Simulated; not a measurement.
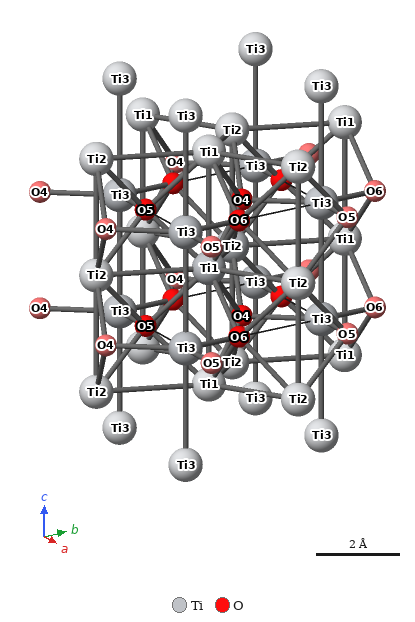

Figure 1. The input geometry (ball-and-stick view of the cell of the calculation, seen slightly off an axis; neighbours outside the cell are drawn fainter; atoms are numbered from 1 in the order of the input). An atom can appear more than once, as a periodic image.

**Geometry relaxation, with input and output: TiO (part 1 of 2)**

TiO (P-62m, 6 atoms in the cell), computed with DFT r2SCAN, scalar-relativistic, plane waves, PAW, no spin polarisation.

The structure derives from a Materials Project entry. It belongs to a series of runs on one base structure; here: relaxed kmesh: [3, 3, 4] Gamma-centred. Figures and captions count atoms from 1; the log counts them from 0 in places.

The input
```yaml
crystal:
  lattice:
    - [4.989087772, 0.0, 0.0]
    - [-2.494543886, 4.3206767523, 0.0]
    - [0.0, 0.0, 2.87331344]
  atoms:
    - { symbol: Ti, position: [0.6666666667, 0.3333333333, 0.5] }
    - { symbol: Ti, position: [0.3333333333, 0.6666666667, 0.5] }
    - { symbol: Ti, position: [0.0, 0.0, 0.0] }
    - { symbol: O, position: [0.60555924, 0.60555924, 0.0] }
    - { symbol: O, position: [0.39444076, 0.0, 0.0] }
    - { symbol: O, position: [0.0, 0.39444076, 0.0] }
basis:
  ecutwfc: 500
kpoints:
  mp_grid: { grid: [3, 3, 4] }
hamiltonian:
  xc: r2scan
scf:
  occupations: { method: gaussian, width: 0.1 }
output:
  forces: true
  stress: true
  eigenvalues: true
relax:
  adjacent_minimum: "off"
  f_tol: 0.01
  max_steps: 60
  cell: { stress_tol: 0.05 }
```

Hardware: 1 thread of AMD EPYC (Zen 5), 32 GiB of memory available, shared host.

Launched with:
```bash
dft run input.yaml --threads 1 --pin off --max-ram 2560MiB --backend cpu --events-out ev --progress --plain --runs-dir out
```

The program's output
```
Engine: dft, x86_64-unknown-linux-gnu
Pseudopotentials: kind: paw
Pseudopotential: Ti, paw, valence charge 12, recommended cutoff 500 eV (meta_gga), Ti.paw
Pseudopotential: O, paw, valence charge 6, recommended cutoff 500 eV (meta_gga), O.paw
Functional definition: r2SCAN
  parameter k0 = 0.174
  parameter k1 = 0.065
  parameter a1 = 4.9479
  exchange = r2scan_x(k0 = k0, k1 = k1, a1 = a1)
  correlation = r2scan_c
Crystal: 6 atoms, lattice volume = 61.938 Å³
Basis set: ecut = 500 eV, 1565 PW (Γ), exchange–correlation on 160×160×96 points (64 copies of the dense FFT grid, shifted against one another)
Bands: 33, of which v1, the nominal top of the filled ones, is band 27 counted from 1 (26 counted from 0)
Symmetry: 12 space group operations
Space group: P-62m (ITA 189), of the structure as read, at distance tolerance 4.0e-5 Å
k-points: 9 of 36 (time reversal used)
Non-local potential: Ti, projectors of the file, l = 0: 3, l = 1: 2, l = 2: 3, l = 3: 1
Non-local potential: O, projectors of the file, l = 0: 2, l = 1: 2, l = 2: 1
PAW form: soft (Blöchl's): semilocal exchange-correlation on the pseudo side does not see the compensation charge
PAW frozen core: Ti, regenerated for the run's functional (the file was generated under x = pbe(κ = 0.804, μ = 0.2195149727645171), c = pbe(β = 0.06672455060314922))
PAW frozen core: O, regenerated for the run's functional (the file was generated under x = pbe(κ = 0.804, μ = 0.2195149727645171), c = pbe(β = 0.06672455060314922))
PAW one-centre angular grid: Ti, 590 points (default); XC on 160 Gauss nodes
PAW one-centre angular grid: O, 302 points (default); XC on 160 Gauss nodes
Initial density: superposition of atomic densities (neutral atoms: chi_scale 0, normalization atom), corrected by the library's trained network
Initial wavefunctions: pseudopotential atomic-orbital guess
Functional: x = r2scan, c = r2scan; τ floored in thin density (d = 2e-4 eV/Å³)
SCF iter   1: F=—  HF=-9227.696305 eV  |F-HF|=—  |Δ(HF+E_count)|=         —  Δρ=2.57e-2  dr2=4.12e-1  dr2_τ=3.32e-1  ethr=1.77e-3  ⟨swp⟩=4.8  Hψ=1155  notcnv=0
preconditioner: auto → Resta (q_TF=auto, 2.667 Å⁻¹)  ε∞=6.7  [insulator: Δε(μ)=0.571 eV  Ē_g=10.848 eV  σ=0.100 eV  W_gap=1.00  n_scr=26 (ndim 8)  ℏωp=25.8 eV  f_vac=0.000  D(μ)=0.00/eV (n_scr^D=0)  ε∞_Penn≈6.7]
SCF iter   2: F=—  HF=-9227.925036 eV  |F-HF|=—  |Δ(HF+E_count)|=   2.29e-1  Δρ=8.62e-3  dr2=2.07e-2  dr2_τ=1.12e-2  ethr=7.64e-4  ⟨swp⟩=2.4  Hψ=577  notcnv=0  defer=12
SCF iter   3: F=—  HF=-9227.930331 eV  |F-HF|=—  |Δ(HF+E_count)|=   5.29e-3  Δρ=4.88e-3  dr2=7.89e-3  dr2_τ=8.52e-4  ethr=3.83e-5  ⟨swp⟩=2.0  Hψ=329  notcnv=0  defer=12
SCF iter   4: F=—  HF=-9227.934702 eV  |F-HF|=—  |Δ(HF+E_count)|=   4.37e-3  Δρ=4.20e-3  dr2=2.00e-2  dr2_τ=7.90e-4  ethr=1.46e-5  ⟨swp⟩=2.0  Hψ=468  notcnv=0  defer=12  recentre
SCF iter   5: F=—  HF=-9227.933523 eV  |F-HF|=—  |Δ(HF+E_count)|=   1.18e-3  Δρ=5.23e-4  dr2=1.34e-4  dr2_τ=1.60e-5  ethr=1.46e-5  ⟨swp⟩=2.0  Hψ=392  notcnv=0  defer=12
SCF iter   6: F=—  HF=-9227.933579 eV  |F-HF|=—  |Δ(HF+E_count)|=   5.53e-5  Δρ=2.16e-4  dr2=1.90e-5  dr2_τ=2.47e-6  ethr=2.49e-7  ⟨swp⟩=2.0  Hψ=392  notcnv=0  defer=12
SCF iter   7: F=—  HF=-9227.933608 eV  |F-HF|=—  |Δ(HF+E_count)|=   2.97e-5  Δρ=3.86e-5  dr2=7.22e-7  dr2_τ=5.06e-8  ethr=3.52e-8  ⟨swp⟩=2.0  Hψ=432  notcnv=0  defer=12
SCF iter   8: F=-9227.933609 eV  HF=-9227.933609 eV  |F-HF|=6.27e-9  |Δ(HF+E_count)|=   3.78e-7  Δρ=7.26e-6  dr2=2.83e-8  dr2_τ=3.33e-9  ethr=1.85e-10  ⟨swp⟩=9.9  Hψ=1266  notcnv=0
SCF 1 converged in 8 iterations: F = -9227.933609 eV  dr2 = 2.83e-8
  greatest PAW one-centre occupation: 1.003 electrons in one spin orbital (limit 2), on the Ti atom at site 0 (counted from 0), in its partial waves of l = 1
relax step   1: F+E_penalty+E_count = -9227.93360857 eV  Δ(F+E_penalty+E_count) = +0.000e0 eV  max|allowed force component| = 2.396e-2 eV/Å  Δτ_max = 0.0000 Å  P = -1.506 GPa  Ω = 61.938 Å³  (8 SCF iters, dr2 threshold 1.00e-7 eV, accepted)
Crystal: 6 atoms, lattice volume = 61.622 Å³
Initial density: handed on by an earlier stage of this run
Initial wavefunctions: those handed on with the density
iter 1 solved again at ethr=3.31e-7 eV; its pass at ethr=3.10e-3 eV (dr2=1.79e-4 eV) is discarded
SCF iter   1: F=—  HF=-9227.934219 eV  |F-HF|=—  |Δ(HF+E_count)|=         —  Δρ=7.08e-4  dr2=2.15e-4  dr2_τ=1.97e-3  ethr=3.31e-7  ⟨swp⟩=2.2  Hψ=1549  notcnv=0
preconditioner: auto → Resta (q_TF=auto, 2.669 Å⁻¹)  ε∞=7.1  [insulator: Δε(μ)=0.601 eV  Ē_g=10.486 eV  σ=0.100 eV  W_gap=1.00  n_scr=26 (ndim 8)  ℏωp=25.9 eV  f_vac=0.000  D(μ)=0.00/eV (n_scr^D=0)  ε∞_Penn≈7.1]
SCF iter   2: F=—  HF=-9227.935819 eV  |F-HF|=—  |Δ(HF+E_count)|=   1.60e-3  Δρ=3.19e-4  dr2=4.65e-5  dr2_τ=3.67e-6  ethr=3.31e-7  ⟨swp⟩=2.0  Hψ=540  notcnv=0
SCF iter   3: F=—  HF=-9227.935826 eV  |F-HF|=—  |Δ(HF+E_count)|=   7.84e-6  Δρ=1.49e-4  dr2=1.68e-5  dr2_τ=1.05e-6  ethr=8.61e-8  ⟨swp⟩=2.0  Hψ=403  notcnv=0
SCF iter   4: F=—  HF=-9227.935829 eV  |F-HF|=—  |Δ(HF+E_count)|=   2.66e-6  Δρ=1.53e-4  dr2=2.63e-5  dr2_τ=1.21e-6  ethr=3.11e-8  ⟨swp⟩=2.0  Hψ=409  notcnv=0
SCF iter   5: F=—  HF=-9227.935827 eV  |F-HF|=—  |Δ(HF+E_count)|=   1.93e-6  Δρ=3.77e-5  dr2=1.17e-6  dr2_τ=7.34e-8  ethr=3.11e-8  ⟨swp⟩=1.9  Hψ=326  notcnv=0
SCF iter   6: F=-9227.935827 eV  HF=-9227.935827 eV  |F-HF|=8.14e-9  |Δ(HF+E_count)|=   6.01e-8  Δρ=1.24e-5  dr2=8.58e-8  dr2_τ=5.21e-9  ethr=1.11e-9  ⟨swp⟩=5.3  Hψ=1100  notcnv=0
SCF 2 converged in 6 iterations: F = -9227.935827 eV  dr2 = 8.58e-8
  greatest PAW one-centre occupation: 1.003 electrons in one spin orbital (limit 2), on the Ti atom at site 1 (counted from 0), in its partial waves of l = 1
relax step   2: F+E_penalty+E_count = -9227.93582720 eV  Δ(F+E_penalty+E_count) = -2.219e-3 eV  max|allowed force component| = 2.660e-2 eV/Å  Δτ_max = 0.0021 Å  P = -0.346 GPa  Ω = 61.622 Å³  energy of the carried Pulay correction = +2.692e-4 eV  (6 SCF iters, dr2 threshold 6.00e-7 eV, accepted)
Crystal: 6 atoms, lattice volume = 61.541 Å³
iter 1 solved again at ethr=7.00e-8 eV; its pass at ethr=3.10e-3 eV (dr2=3.78e-5 eV) is discarded
SCF iter   1: F=—  HF=-9227.935965 eV  |F-HF|=—  |Δ(HF+E_count)|=         —  Δρ=2.28e-4  dr2=3.43e-5  dr2_τ=3.20e-4  ethr=7.00e-8  ⟨swp⟩=2.8  Hψ=1479  notcnv=0
preconditioner: auto → Resta (q_TF=auto, 2.670 Å⁻¹)  ε∞=7.1  [insulator: Δε(μ)=0.603 eV  Ē_g=10.492 eV  σ=0.100 eV  W_gap=1.00  n_scr=26 (ndim 8)  ℏωp=25.9 eV  f_vac=0.000  D(μ)=0.00/eV (n_scr^D=0)  ε∞_Penn≈7.1]
SCF iter   2: F=—  HF=-9227.936099 eV  |F-HF|=—  |Δ(HF+E_count)|=   1.35e-4  Δρ=1.87e-4  dr2=2.87e-5  dr2_τ=2.18e-6  ethr=6.35e-8  ⟨swp⟩=2.0  Hψ=504  notcnv=0
SCF iter   3: F=—  HF=-9227.936098 eV  |F-HF|=—  |Δ(HF+E_count)|=   1.63e-6  Δρ=9.29e-5  dr2=4.79e-6  dr2_τ=3.36e-7  ethr=5.32e-8  ⟨swp⟩=1.9  Hψ=321  notcnv=0
SCF iter   4: F=—  HF=-9227.936098 eV  |F-HF|=—  |Δ(HF+E_count)|=   6.42e-7  Δρ=4.76e-5  dr2=1.13e-6  dr2_τ=1.81e-7  ethr=8.87e-9  ⟨swp⟩=2.0  Hψ=406  notcnv=0
SCF iter   5: F=-9227.936098 eV  HF=-9227.936099 eV  |F-HF|=8.57e-8  |Δ(HF+E_count)|=   9.46e-8  Δρ=2.23e-5  dr2=2.71e-7  dr2_τ=1.38e-8  ethr=1.11e-9  ⟨swp⟩=5.4  Hψ=1113  notcnv=0
SCF 3 converged in 5 iterations: F = -9227.936098 eV  dr2 = 2.71e-7
relax step   3: F+E_penalty+E_count = -9227.93609842 eV  Δ(F+E_penalty+E_count) = -2.712e-4 eV  max|allowed force component| = 6.553e-3 eV/Å  Δτ_max = 0.0013 Å  P = -0.003 GPa  Ω = 61.541 Å³  energy of the carried Pulay correction = +3.387e-4 eV  (5 SCF iters, dr2 threshold 6.00e-7 eV, accepted)
Initial wavefunctions: pseudopotential atomic-orbital guess (no wavefunctions were taken with the density)
iter 1 solved again at ethr=9.36e-9 eV; its pass at ethr=3.10e-3 eV (dr2=5.06e-6 eV) is discarded
SCF iter   1: F=—  HF=-9227.935718 eV  |F-HF|=—  |Δ(HF+E_count)|=         —  Δρ=3.43e-5  dr2=3.05e-7  dr2_τ=3.96e-7  ethr=9.36e-9  ⟨swp⟩=4.0  Hψ=1951  notcnv=0
preconditioner: auto → Resta (q_TF=auto, 2.670 Å⁻¹)  ε∞=7.1  [insulator: Δε(μ)=0.602 eV  Ē_g=10.492 eV  σ=0.100 eV  W_gap=1.00  n_scr=26 (ndim 8)  ℏωp=25.9 eV  f_vac=0.000  D(μ)=0.00/eV (n_scr^D=0)  ε∞_Penn≈7.1]
SCF iter   2: F=—  HF=-9227.935718 eV  |F-HF|=—  |Δ(HF+E_count)|=   2.27e-7  Δρ=1.92e-5  dr2=1.13e-7  dr2_τ=3.41e-8  ethr=5.64e-10  ⟨swp⟩=2.0  Hψ=398  notcnv=0
SCF iter   3: F=—  HF=-9227.935718 eV  |F-HF|=—  |Δ(HF+E_count)|=   5.18e-8  Δρ=1.27e-5  dr2=9.90e-8  dr2_τ=1.15e-8  ethr=2.09e-10  ⟨swp⟩=2.3  Hψ=421  notcnv=0
SCF iter   4: F=—  HF=-9227.935719 eV  |F-HF|=—  |Δ(HF+E_count)|=   1.79e-8  Δρ=4.20e-6  dr2=1.37e-8  dr2_τ=1.50e-9  ethr=1.83e-10  ⟨swp⟩=2.0  Hψ=320  notcnv=0
SCF iter   5: F=—  HF=-9227.935719 eV  |F-HF|=—  |Δ(HF+E_count)|=   1.62e-9  Δρ=1.50e-6  dr2=7.43e-10  dr2_τ=1.32e-10  ethr=2.53e-11  ⟨swp⟩=2.0  Hψ=379  notcnv=0
SCF iter   6: F=—  HF=-9227.935719 eV  |F-HF|=—  |Δ(HF+E_count)|=  7.22e-10  Δρ=4.01e-7  dr2=8.13e-11  dr2_τ=8.63e-12  ethr=1.38e-12  ⟨swp⟩=2.0  Hψ=417  notcnv=0
SCF iter   7: F=-9227.935719 eV  HF=-9227.935719 eV  |F-HF|=1.82e-12  |Δ(HF+E_count)|=  1.82e-11  Δρ=4.90e-8  dr2=1.19e-12  dr2_τ=8.27e-14  ethr=1.00e-12  ⟨swp⟩=4.0  Hψ=925  notcnv=0
SCF 4 converged in 7 iterations: F = -9227.935719 eV  dr2 = 1.19e-12
relax step   4: F+E_penalty+E_count = -9227.93571851 eV  Δ(F+E_penalty+E_count) = +3.799e-4 eV  max|allowed force component| = 6.785e-3 eV/Å  Δτ_max = 0.0000 Å  P = -0.001 GPa  Ω = 61.541 Å³  stress off target by 2.37e-2 GPa  SCF on the basis re-selected at this cell (its energy is not comparable with the rows above)  (7 SCF iters)
```

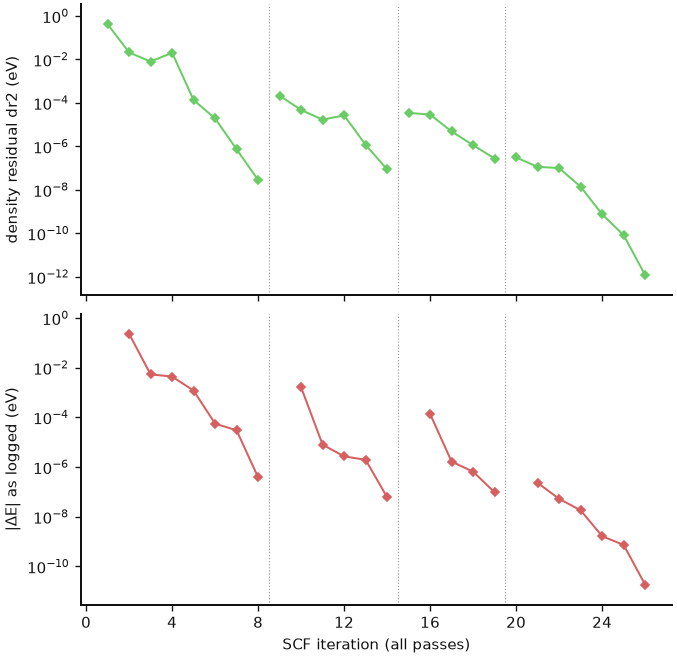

Figure 2. Convergence of the self-consistent field: density residual dr2 and size of the energy change against the SCF iteration. The dotted lines part the SCF passes of the relaxation: geometry steps, rejected trials and re-solves on a re-selected basis. The passes take 8, 6, 5 and 7 iterations.

Cost: the r2SCAN cell relaxation behind this (6 atoms in its input) took 7.2 s of wall time on one thread of AMD EPYC 9R45 (Zen 5). The machine was shared, so the time is rough. The program was a development build.
